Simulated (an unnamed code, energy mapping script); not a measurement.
## CaMn2P2: J from the energies of magnetic orders

Aim: the exchange couplings of CaMn2P2 from the energies of a few collinear orders, and the ordering temperature that they give.

Main program and level: unnamed code; LDA; plane waves, collinear spin, no spin–orbit coupling.

In doubt: warnings of the run leave room for a lower electronic state (steps 5, 6), so energies may not be the lowest and differences between runs may mislead.

## Step 1: The starting structure

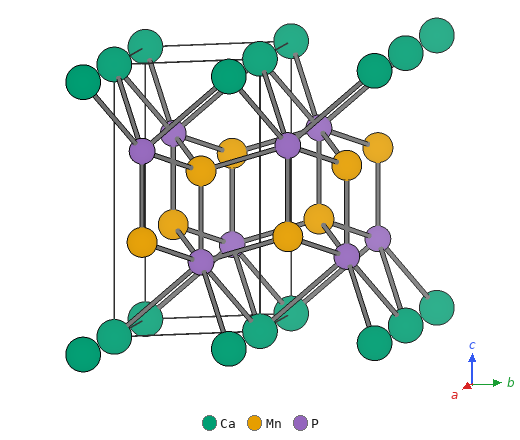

The cell as given, slightly off an axis (calcium teal, manganese orange, phosphorus purple). 2×2×1 cells are drawn. Bonds to atoms that aren't drawn are left out. Some periodic images of atoms are drawn too.

Coordinates:

```cif
data_structure
_symmetry_space_group_name_H-M 'P 1'
_symmetry_Int_Tables_number 1
_cell_length_a 3.7946
_cell_length_b 3.7946
_cell_length_c 6.7817
_cell_angle_alpha 90.000
_cell_angle_beta 90.000
_cell_angle_gamma 120.000
_cell_volume 84.57
loop_
_atom_site_label
_atom_site_type_symbol
_atom_site_fract_x
_atom_site_fract_y
_atom_site_fract_z
_atom_site_occupancy
Ca1 Ca 0.00000 0.00000 0.00000 1
Mn2 Mn 0.33333 0.66667 0.61665 1
Mn3 Mn 0.66667 0.33333 0.38335 1
P4 P 0.66667 0.33333 0.71801 1
P5 P 0.33333 0.66667 0.28199 1
```

The cell comes from a database of computed structures, and need not be the one that the compound takes in experiment.

No correction acts on the open shell here, which makes this the cheap baseline.

## Step 2: Order 1: parallel, cell A of 5 atoms

Each cell gets its own parallel run on the same mesh, so that most of the mesh error cancels in the differences.

input.yaml

```yaml
crystal:
  lattice:
    - [3.794554727, 0.0, 0.0]
    - [-1.897277364, 3.28618079, 0.0]
    - [0.0, 0.0, 6.781744]
  atoms:
    - { symbol: Ca, position: [0.0, 0.0, 0.0] }
    - { symbol: Mn, position: [0.333333333, 0.666666667, 0.61665], spin: 3.5 }
    - { symbol: Mn, position: [0.666666667, 0.333333333, 0.38335], spin: 3.5 }
    - { symbol: P, position: [0.666666667, 0.333333333, 0.718005] }
    - { symbol: P, position: [0.333333333, 0.666666667, 0.281995] }
magnetization:
  spin_polarized: true
kpoints:
  mp_grid: { grid: [9, 9, 5] }
hamiltonian:
  xc: lda
scf:
  occupations: { method: fermi_dirac, width: 0.1 }
output:
  eigenvalues: true
```

Launch:

```
dft run input.yaml --threads 4 --pin off --max-ram 8192MiB --backend cpu --events-out ev --progress --plain --runs-dir out
```

Numbers of over 12 decimals in the logs are rounded to 6 here.

Log:

```text
Engine: dft, aarch64-unknown-linux-gnu
Pseudopotentials: kind: paw
Pseudopotential: Ca, paw, valence charge 10, recommended cutoff 420 eV (normal), Ca.paw
Pseudopotential: Mn, paw, valence charge 15, recommended cutoff 420 eV (normal), Mn.paw
Pseudopotential: P, paw, valence charge 5, recommended cutoff 420 eV (normal), P.paw
Functional definition: SPW92
  exchange = slater_x
  correlation = pw_c
Crystal: 5 atoms, lattice volume = 84.566 Å³
Basis set: ecut = 420 eV, 1643 PW (Γ)
Bands: 35, of which v1, the nominal top of the filled ones, is band 25 counted from 1 (24 counted from 0)
Symmetry: 12 space group operations
Space group: P-3m1 (ITA 164), of the structure as read, at distance tolerance 4.4e-5 Å
Magnetic group: BNS 164.85 (UNI 1315), of the structure as read, at distance tolerance 4.4e-5 Å
k-points: 50 of 405
Non-local potential: Ca, projectors of the file, l = 0: 3, l = 1: 2, l = 2: 2
Non-local potential: Mn, projectors of the file, l = 0: 3, l = 1: 2, l = 2: 3, l = 3: 1
Non-local potential: P, projectors of the file, l = 0: 2, l = 1: 2, l = 2: 2
PAW form: soft (Blöchl's): semilocal exchange-correlation on the pseudo side does not see the compensation charge
PAW frozen core: Ca, regenerated for the run's functional, and the local potential with it (the file was generated under x = pbe(κ = 0.804, μ = 0.219515), c = pbe(β = 0.066725))
PAW frozen core: Mn, regenerated for the run's functional, and the local potential with it (the file was generated under x = pbe(κ = 0.804, μ = 0.219515), c = pbe(β = 0.066725))
PAW frozen core: P, regenerated for the run's functional, and the local potential with it (the file was generated under x = pbe(κ = 0.804, μ = 0.219515), c = pbe(β = 0.066725))
PAW one-centre angular grid: Ca, 110 points (default); XC on 64 Gauss nodes
PAW one-centre angular grid: Mn, 590 points (default); XC on 64 Gauss nodes
PAW one-centre angular grid: P, 110 points (default); XC on 64 Gauss nodes
Initial density: superposition of atomic densities (chi_scale 0.1, normalization cell, long waves kept (reshape's long-wave potential 0.13 eV rms))
Starting moments: Σ|m| = 7 μB on 2 of 5 sites
Initial wavefunctions: pseudopotential atomic-orbital guess
Functional: x = slater, c = lda
SCF iter   1: F=—  HF=-10912.538375 eV  |F-HF|=—  |Δ(HF+E_count)|=         —  Δρ=1.22e-1 (↑1.22e-1 ↓5.79e-2)  dr2=1.15e1  dr2_m=5.76e0  M=3.387 μB ∫|m|=3.801 μB  β_m=0.30  ethr=3.10e-3  ⟨swp⟩=9.4  Hψ=18396  notcnv=0
Mixer restart at iter 1: flushing history
preconditioner: auto → Kerker (q_TF=auto, 2.500 Å⁻¹)  [metal: Δε(μ)=0.007 eV  Ē_g=6.270 eV  σ=0.100 eV  W_gap=0.02  n_scr=22 (ndim 8)  ℏωp=20.6 eV  f_vac=0.000  D(μ)=3.67/eV (n_scr^D=36)]
spin=Collinear: Kerker preconditioning applied to the charge; magnetization (m = ρ↑ − ρ↓) channel mixes plain (no charge-response kernel on spin).
SCF iter   2: F=—  HF=-10909.245638 eV  |F-HF|=—  |Δ(HF+E_count)|=    3.29e0  Δρ=4.74e-2 (↑4.63e-2 ↓4.74e-2)  dr2=2.10e0  dr2_m=1.53e0  M=3.872 μB ∫|m|=4.320 μB  β_m=0.41  ethr=3.10e-3  ⟨swp⟩=3.9  Hψ=7669  notcnv=0  defer=38
SCF iter   3: F=—  HF=-10909.882886 eV  |F-HF|=—  |Δ(HF+E_count)|=   6.37e-1  Δρ=3.07e-2 (↑2.29e-2 ↓3.07e-2)  dr2=4.60e-1  dr2_m=5.07e-1  M=3.741 μB ∫|m|=4.177 μB  β_m=0.63  ethr=3.10e-3  ⟨swp⟩=3.1  Hψ=5387  notcnv=0  defer=45
SCF iter   4: F=—  HF=-10910.675145 eV  |F-HF|=—  |Δ(HF+E_count)|=   7.92e-1  Δρ=1.09e-2 (↑4.17e-3 ↓1.09e-2)  dr2=3.43e-1  dr2_m=2.23e-2  M=3.385 μB ∫|m|=3.812 μB  β_m=0.81  ethr=9.20e-4  ⟨swp⟩=3.2  Hψ=6548  notcnv=0  defer=76
SCF iter   5: F=—  HF=-10910.562963 eV  |F-HF|=—  |Δ(HF+E_count)|=   1.12e-1  Δρ=8.65e-3 (↑8.65e-3 ↓7.76e-3)  dr2=1.87e-1  dr2_m=6.94e-4  M=3.155 μB ∫|m|=3.528 μB  β_m=0.82  ethr=6.86e-4  ⟨swp⟩=3.0  Hψ=6233  notcnv=0  defer=97
SCF iter   6: F=—  HF=-10910.614336 eV  |F-HF|=—  |Δ(HF+E_count)|=         —  Δρ=4.16e-3 (↑4.16e-3 ↓3.75e-3)  dr2=4.44e-2  dr2_m=2.40e-4  M=3.253 μB ∫|m|=3.637 μB  β_m=0.82  ethr=3.74e-4  ⟨swp⟩=2.0  Hψ=5248  notcnv=0  defer=101
Mixer restart at iter 6: flushing history
SCF iter   7: F=—  HF=-10910.635281 eV  |F-HF|=—  |Δ(HF+E_count)|=   2.09e-2  Δρ=7.98e-3 (↑7.98e-3 ↓1.50e-3)  dr2=3.49e-2  dr2_m=1.31e-2  M=3.376 μB ∫|m|=3.765 μB  β_m=0.61  ethr=8.89e-5  ⟨swp⟩=2.1  Hψ=6747  notcnv=0  defer=101
SCF iter   8: F=—  HF=-10910.622800 eV  |F-HF|=—  |Δ(HF+E_count)|=   1.25e-2  Δρ=2.71e-3 (↑2.71e-3 ↓1.06e-3)  dr2=1.87e-3  dr2_m=2.43e-3  M=3.343 μB ∫|m|=3.731 μB  β_m=0.81  ethr=6.98e-5  ⟨swp⟩=2.0  Hψ=5671  notcnv=0  defer=100
SCF iter   9: F=—  HF=-10910.621581 eV  |F-HF|=—  |Δ(HF+E_count)|=   1.22e-3  Δρ=1.31e-3 (↑1.31e-3 ↓2.69e-4)  dr2=1.40e-3  dr2_m=2.46e-4  M=3.351 μB ∫|m|=3.743 μB  β_m=0.90  ethr=3.74e-6  ⟨swp⟩=2.2  Hψ=4769  notcnv=0  defer=99
SCF iter  10: F=—  HF=-10910.621402 eV  |F-HF|=—  |Δ(HF+E_count)|=   1.80e-4  Δρ=1.76e-4 (↑1.76e-4 ↓3.82e-5)  dr2=2.60e-5  dr2_m=5.62e-6  M=3.343 μB ∫|m|=3.734 μB  β_m=0.93  ethr=2.79e-6  ⟨swp⟩=2.1  Hψ=4676  notcnv=0  defer=99
SCF iter  11: F=—  HF=-10910.621396 eV  |F-HF|=—  |Δ(HF+E_count)|=   5.28e-6  Δρ=2.61e-5 (↑2.61e-5 ↓1.58e-5)  dr2=2.13e-6  dr2_m=3.42e-8  M=3.342 μB ∫|m|=3.733 μB  β_m=0.97  ethr=5.20e-8  ⟨swp⟩=2.3  Hψ=5901  notcnv=0  defer=99
SCF iter  12: F=—  HF=-10910.621396 eV  |F-HF|=—  |Δ(HF+E_count)|=   1.56e-7  Δρ=1.59e-5 (↑1.59e-5 ↓4.63e-6)  dr2=5.23e-7  dr2_m=3.47e-8  M=3.342 μB ∫|m|=3.733 μB  β_m=0.96  ethr=4.27e-9  ⟨swp⟩=1.2  Hψ=3539  notcnv=0  defer=99
SCF iter  13: F=—  HF=-10910.621396 eV  |F-HF|=—  |Δ(HF+E_count)|=   9.55e-8  Δρ=2.95e-6 (↑2.95e-6 ↓1.07e-6)  dr2=2.09e-8  dr2_m=1.21e-9  M=3.342 μB ∫|m|=3.733 μB  β_m=0.98  ethr=1.05e-9  ⟨swp⟩=2.0  Hψ=4153  notcnv=0  defer=99
SCF iter  14: F=-10910.621396 eV  HF=-10910.621396 eV  |F-HF|=8.39e-10  |Δ(HF+E_count)|=   3.00e-9  Δρ=6.09e-7 (↑6.09e-7 ↓4.49e-7)  dr2=9.29e-10  dr2_m=8.58e-12  M=3.342 μB ∫|m|=3.733 μB  ethr=4.19e-11  ⟨swp⟩=8.1  Hψ=14214  notcnv=0
SCF 1 converged in 14 iterations: F = -10910.621396 eV  dr2 = 9.29e-10
  greatest PAW one-centre occupation: 1.001 electrons in one spin orbital (limit 2), on the Mn atom at site 2 (counted from 0), in its partial waves of l = 1
SCF converged after 14 iterations
Magnetization: 3.3419 μB (26.6710 up, 23.3290 down)
Absolute magnetization: 3.7351 μB (∫|ρ↑−ρ↓|, with the PAW one-centre terms)
Spin contamination: 0.0948 ħ² per cell (⟨S²⟩ above its minimum at these occupations)
Per-site moments (μB) at R_I (Å): [(-0.00504508, 1.199580), (1.598290, 0.936187122057), (1.598290, 0.936187), (-0.059008, 0.936187), (-0.059008, 0.936187122057)]
Free energy (F): -10910.621396 eV
Harris-Foulkes:  -10910.621396 eV  (|F-HF|=8.39e-10)
Internal energy: -10910.496013 eV  (E = F + TS)
E sigma→0 (E₀):  -10910.558705 eV
Entropy (-TS):   -0.125383 eV (-25.077 meV/atom)
Fermi energy:    10.739069 eV
--- Per-component energies (eV) ---
  E_band       = -651.988670
  E_kinetic    = 1039.359526
  E_local      = -6200.897628  (includes V_loc(G=0)·N_el)
  E_nonlocal   = 627.208692
  E_hartree    = 2575.239159
  E_xc         = -487.463877
  E_vxc        = -587.662215  (∫ρ·V_xc dr)
  E_paw        = -4381.191667  (= ΣΔE_a)
  E_vpaw       = -680.478128  (= ΣTr[D̂ρ^β])
  E_aug_tail   = -0.000020  (compensation charges beyond the density's cutoff)
  E_ewald      = -4084.035975
  E_core_change = 1.285775  (= ΣΔE_core)
  E_smearing   = -0.125383  (= −TS)
  E_closure    = 0.000000  (closes the sum)
  Σ components = -10910.621396   (vs F -10910.621396, Δ=0.00e0)
--- Band table (eV; the first three rows and the last of 100) ---
  k-point 0 ↑: bands = [... 21 lower, 8.9236, 9.7675, 10.1345, 10.1345, 12.2118, 12.2118, 12.7019, 13.2840, ... 6 higher]
  k-point 1 ↑: bands = [... 21 lower, 8.9571, 9.7659, 10.1024, 10.1024, 11.9907, 12.2320, 12.2320, 13.3310, ... 6 higher]
  k-point 2 ↑: bands = [... 21 lower, 9.0140, 9.7698, 10.0494, 10.0494, 11.4072, 12.2730, 12.2730, 13.0489, ... 6 higher]
  k-point 49 ↓: bands = [... 21 lower, 9.8007, 10.2791, 10.2791, 10.8280, 11.4583, 11.4583, 12.2213, 12.2213, ... 6 higher]
```

The job ended after 8 s (4 threads of Arm Neoverse V1, shared host; peak memory 0.53 GiB; 30 s of CPU time).

Spin moment in the sphere by atom:

```tsv
atom	spin moment in the sphere (μB)
Ca1	-0.01
Mn2	1.60
Mn3	1.60
P4	-0.06
P5	-0.06
```

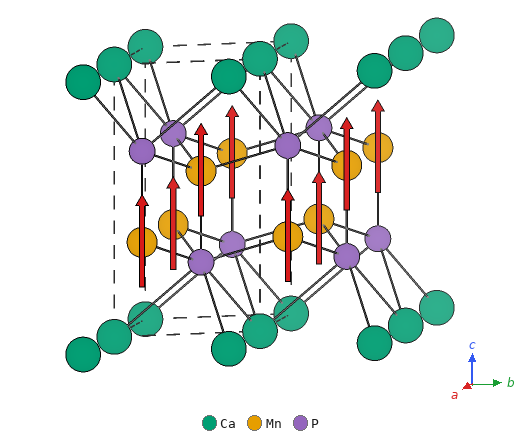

Spin moment in the sphere as arrows, the longest 1.60 μB. Up and down stand for the sign. Arrows give size and sign along the axis of quantisation, drawn up and down the page. Bonds to atoms that aren't drawn are left out. 2×2×1 cells are drawn. Some periodic images of atoms are drawn too.

The run ends ferromagnetic.

## Step 3: Order 2: compensated +−, cell A of 5 atoms

This order reverses 3 of the 3 neighbours at 2.70 Å, 0 of the 6 neighbours at 3.79 Å and 3 of the 3 neighbours at 4.66 Å, counted for an average magnetic atom.

Changes to input.yaml since step 2:

```diff
@@ -8,3 +8,3 @@
     - { symbol: Mn, position: [0.333333333, 0.666666667, 0.61665], spin: 3.5 }
-    - { symbol: Mn, position: [0.666666667, 0.333333333, 0.38335], spin: 3.5 }
+    - { symbol: Mn, position: [0.666666667, 0.333333333, 0.38335], spin: -3.5 }
     - { symbol: P, position: [0.666666667, 0.333333333, 0.718005] }
```

Log:

```text
[...]
Crystal: 5 atoms, lattice volume = 84.566 Å³
Basis set: ecut = 420 eV, 1643 PW (Γ)
Bands: 35, of which v1, the nominal top of the filled ones, is band 25 counted from 1 (24 counted from 0)
Symmetry: 6 space group operations
[...]
k-points: 50 of 405 (time reversal used)
[...]
Starting moments: Σ|m| = 7 μB on 2 of 5 sites
Starting magnetic order: antiferromagnet; an inversion exchanges its spin sublattices: spin-degenerate at every k-point
[...]
SCF iter   1: F=—  HF=-10912.036312 eV  |F-HF|=—  |Δ(HF+E_count)|=         —  Δρ=7.65e-2 (↑7.65e-2 ↓7.65e-2)  dr2=1.06e1  dr2_m=3.33e0  M=0.002 μB ∫|m|=4.608 μB  β_m=0.30  ethr=3.10e-3  ⟨swp⟩=9.3  Hψ=19139  notcnv=0  defer=5
[...]
SCF iter  16: F=-10910.574061 eV  HF=-10910.574061 eV  |F-HF|=2.38e-8  |Δ(HF+E_count)|=  5.35e-10  Δρ=2.31e-6 (↑2.31e-6 ↓2.24e-6)  dr2=2.48e-8  dr2_m=2.24e-10  M=0.000 μB ∫|m|=4.400 μB  ethr=2.60e-11  ⟨swp⟩=7.3  Hψ=13311  notcnv=0
SCF 1 converged in 16 iterations: F = -10910.574061 eV  dr2 = 2.48e-8
[...]
SCF converged after 16 iterations
Magnetization: 0.0000 μB (25.0000 up, 25.0000 down)
Absolute magnetization: 4.4013 μB (∫|ρ↑−ρ↓|, with the PAW one-centre terms)
[...]
Per-site moments (μB) at R_I (Å): [(2.524887606990987e-7, 1.199580), (1.876172, 0.936187122057), (-1.876169, 0.936187), (-0.019390, 0.936187), (0.019389, 0.936187122057)]
Free energy (F): -10910.574061 eV
[...]
Internal energy: -10910.421717 eV  (E = F + TS)
E sigma→0 (E₀):  -10910.497889 eV
Entropy (-TS):   -0.152345 eV (-30.469 meV/atom)
Fermi energy:    10.725960 eV
[...]
--- Band table (eV; the first three rows and the last of 100) ---
  k-point 0 ↑: bands = [... 21 lower, 9.2596, 10.4937, 11.0474, 11.0474, 12.5414, 12.5414, 12.7264, 13.6579, ... 6 higher]
  k-point 1 ↑: bands = [... 21 lower, 9.2980, 10.4477, 11.0037, 11.0037, 12.2477, 12.5105, 12.5105, 13.8415, ... 6 higher]
  k-point 2 ↑: bands = [... 21 lower, 9.3631, 10.3656, 10.9328, 10.9328, 11.8380, 12.4571, 12.4571, 13.6550, ... 6 higher]
  k-point 49 ↓: bands = [... 21 lower, 8.8853, 9.5860, 9.7030, 10.1596, 10.5400, 11.2742, 11.6299, 12.2100, ... 6 higher]
```

It took 16 s on 4 threads; peak memory 0.52 GiB.

Spin moment in the sphere by atom:

```tsv
atom	spin moment in the sphere (μB)
Ca1	0.00
Mn2	1.88
Mn3	-1.88
P4	-0.02
P5	0.02
```

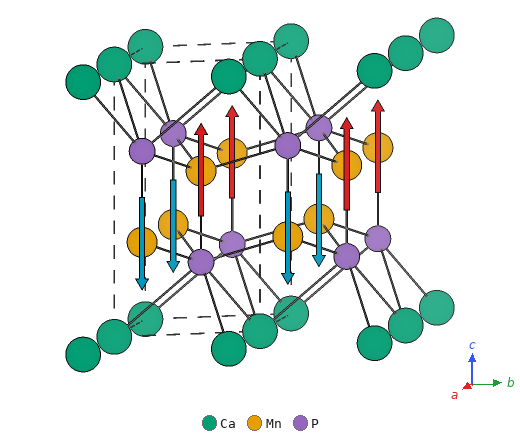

Spin moment in the sphere as arrows, the longest 1.88 μB. Up and down stand for the sign. Arrows give size and sign along the axis of quantisation, drawn up and down the page. The two directions have two colours. Bonds to atoms that aren't drawn are left out. 2×2×1 cells are drawn. Some periodic images of atoms are drawn too.

The run ends antiferromagnetic, 30.41 meV a magnetic atom above the parallel order of its cell (energies taken at zero occupation width, not the printed F).

## Step 4: Run 3 (parallel; cell B, 10 atoms)

The parallel order again, as the reference for this cell.

input.yaml

```yaml
crystal:
  lattice:
    - [-3.794554727, 0.0, 0.0]
    - [-1.0e-09, 6.57236158, 0.0]
    - [1.897277364, -3.28618079, -6.781744]
  atoms:
    - { symbol: Ca, position: [0.0, 0.0, 0.0] }
    - { symbol: Ca, position: [0.5, 0.5, 0.0] }
    - { symbol: Mn, position: [0.691675, 0.025008333, 0.38335], spin: 3.5 }
    - { symbol: Mn, position: [0.191675, 0.525008334, 0.38335], spin: 3.5 }
    - { symbol: Mn, position: [0.308324999, 0.974991666, 0.61665], spin: 3.5 }
    - { symbol: Mn, position: [0.808325, 0.474991666, 0.61665], spin: 3.5 }
    - { symbol: P, position: [0.1409975, 0.807664166, 0.281995] }
    - { symbol: P, position: [0.6409975, 0.307664167, 0.281995] }
    - { symbol: P, position: [0.8590025, 0.192335834, 0.718005] }
    - { symbol: P, position: [0.3590025, 0.692335834, 0.718005] }
magnetization:
  spin_polarized: true
kpoints:
  mp_grid: { grid: [8, 5, 8] }
hamiltonian:
  xc: lda
scf:
  occupations: { method: fermi_dirac, width: 0.1 }
output:
  eigenvalues: true
```

Log:

```text
[...]
Crystal: 10 atoms, lattice volume = 169.131 Å³
Basis set: ecut = 420 eV, 3295 PW (Γ)
Bands: 69, of which v1, the nominal top of the filled ones, is band 50 counted from 1 (49 counted from 0)
Symmetry: 8 space group operations
[...]
k-points: 93 of 320
[...]
Starting moments: Σ|m| = 14 μB on 4 of 10 sites
[...]
k-point 0 ↑: bands = [... 46 lower, 9.7636, 9.9449, 9.9684, 10.0522, 10.1313, 10.1316, 10.4488, 11.8607, ... 15 higher]
  k-point 1 ↑: bands = [... 46 lower, 9.7626, 9.9519, 9.9805, 10.0551, 10.1178, 10.1181, 10.4268, 11.6567, ... 15 higher]
  k-point 2 ↑: bands = [... 46 lower, 9.7620, 9.9673, 10.0080, 10.0653, 10.0848, 10.0852, 10.3585, 11.3218, ... 15 higher]
  k-point 92 ↓: bands = [... 46 lower, 10.4034, 10.6216, 11.1527, 11.1780, 11.2282, 11.3144, 11.3392, 11.5211, ... 15 higher]
[key lines of the parts left out:]
SCF converged after 15 iterations
Magnetization: 6.7071 μB (53.3536 up, 46.6464 down)
Free energy (F): -21821.242387 eV
Fermi energy:    10.737516 eV
```

It took 77 s on 4 threads; peak memory 1.6 GiB.

The run ends ferromagnetic. For each magnetic atom its energy differs from the parallel run of the first cell by 0.22 meV, an error that one common reference would have brought in.

## Step 5: Run 4 (compensated +−−+; cell B, 10 atoms)

This order reverses 2 of the 3 neighbours at 2.70 Å, 4 of the 6 neighbours at 3.79 Å and 0 of the 3 neighbours at 4.66 Å, counted for an average magnetic atom.

Changes to input.yaml since step 4:

```diff
@@ -9,4 +9,4 @@
     - { symbol: Mn, position: [0.691675, 0.025008333, 0.38335], spin: 3.5 }
-    - { symbol: Mn, position: [0.191675, 0.525008334, 0.38335], spin: 3.5 }
-    - { symbol: Mn, position: [0.308324999, 0.974991666, 0.61665], spin: 3.5 }
+    - { symbol: Mn, position: [0.191675, 0.525008334, 0.38335], spin: -3.5 }
+    - { symbol: Mn, position: [0.308324999, 0.974991666, 0.61665], spin: -3.5 }
     - { symbol: Mn, position: [0.808325, 0.474991666, 0.61665], spin: 3.5 }
```

Log:

```text
[...]
Crystal: 10 atoms, lattice volume = 169.131 Å³
Basis set: ecut = 420 eV, 3295 PW (Γ)
Bands: 69, of which v1, the nominal top of the filled ones, is band 50 counted from 1 (49 counted from 0)
Symmetry: 4 space group operations
[...]
k-points: 93 of 320
[...]
Starting moments: Σ|m| = 14 μB on 4 of 10 sites
[...]
k-point 0 ↑: bands = [... 46 lower, 10.4399, 10.4646, 10.5642, 10.7772, 10.7819, 11.0199, 11.2561, 12.3142, ... 15 higher]
  k-point 1 ↑: bands = [... 46 lower, 10.4219, 10.4695, 10.5764, 10.7675, 10.7822, 11.0083, 11.1960, 12.1539, ... 15 higher]
  k-point 2 ↑: bands = [... 46 lower, 10.3795, 10.4807, 10.5747, 10.7409, 10.7930, 10.9839, 11.0488, 11.9300, ... 15 higher]
  k-point 92 ↓: bands = [... 46 lower, 9.6529, 9.9127, 9.9742, 10.3361, 10.7275, 10.7987, 11.1300, 11.2000, ... 15 higher]
[key lines of the parts left out:]
SCF converged after 15 iterations
Magnetization: -0.0000 μB (50.0000 up, 50.0000 down)
Free energy (F): -21821.080757 eV
Fermi energy:    10.742823 eV
```

The job ended after 82 s (4 threads; peak memory 1.6 GiB).

The run ends antiferromagnetic, 52.41 meV a magnetic atom above the parallel order of its cell (energies taken at zero occupation width, not the printed F).

## Step 6: Compensated +−+− start in cell B (10 atoms)

This order reverses 1 of the 3 neighbours at 2.70 Å, 4 of the 6 neighbours at 3.79 Å and 3 of the 3 neighbours at 4.66 Å, counted for an average magnetic atom.

Changes to input.yaml since step 5:

```diff
@@ -10,4 +10,4 @@
     - { symbol: Mn, position: [0.191675, 0.525008334, 0.38335], spin: -3.5 }
-    - { symbol: Mn, position: [0.308324999, 0.974991666, 0.61665], spin: -3.5 }
-    - { symbol: Mn, position: [0.808325, 0.474991666, 0.61665], spin: 3.5 }
+    - { symbol: Mn, position: [0.308324999, 0.974991666, 0.61665], spin: 3.5 }
+    - { symbol: Mn, position: [0.808325, 0.474991666, 0.61665], spin: -3.5 }
     - { symbol: P, position: [0.1409975, 0.807664166, 0.281995] }
```

Log:

```text
[...]
Crystal: 10 atoms, lattice volume = 169.131 Å³
Basis set: ecut = 420 eV, 3295 PW (Γ)
Bands: 69, of which v1, the nominal top of the filled ones, is band 50 counted from 1 (49 counted from 0)
Symmetry: 4 space group operations
[...]
k-points: 93 of 320
[...]
Starting moments: Σ|m| = 14 μB on 4 of 10 sites
[...]
k-point 0 ↑: bands = [... 46 lower, 10.2516, 10.4143, 10.4825, 10.7243, 10.9486, 11.3281, 11.3991, 12.2065, ... 15 higher]
  k-point 1 ↑: bands = [... 46 lower, 10.2390, 10.4170, 10.5037, 10.7205, 10.9371, 11.2977, 11.3744, 12.0437, ... 15 higher]
  k-point 2 ↑: bands = [... 46 lower, 10.2114, 10.4138, 10.5554, 10.7117, 10.9223, 11.2088, 11.3118, 11.8090, ... 15 higher]
  k-point 92 ↓: bands = [... 46 lower, 10.0055, 10.0619, 10.2380, 10.3748, 10.5427, 10.8037, 10.9145, 11.1582, ... 15 higher]
[key lines of the parts left out:]
SCF converged after 15 iterations
Magnetization: 0.0000 μB (50.0000 up, 50.0000 down)
Free energy (F): -21821.106476 eV
Fermi energy:    10.677281 eV
```

Run time: 80 s. Hardware: 4 threads; peak memory 1.6 GiB.

The run ends antiferromagnetic, 41.87 meV a magnetic atom above the parallel order of its cell (energies taken at zero occupation width, not the printed F).

[end of part 1 of 2]

[Logs and program files are shortened in this print: banners, set-up blocks, solver, clock and traceback lines can be left out without a mark of their own.]

[Logs are printed without paths, hosts, clocks, repeated set-up lines and the standing remarks that a program may print on its own settings, such as how far it seeks lower states.]

[Hosts, paths, dates, database ids (printed as entryN), source tags and the programs' standing remarks are cut or masked in the printed files.]

[Where a cell is said to come from a database of computed structures, the database is the Materials Project.]
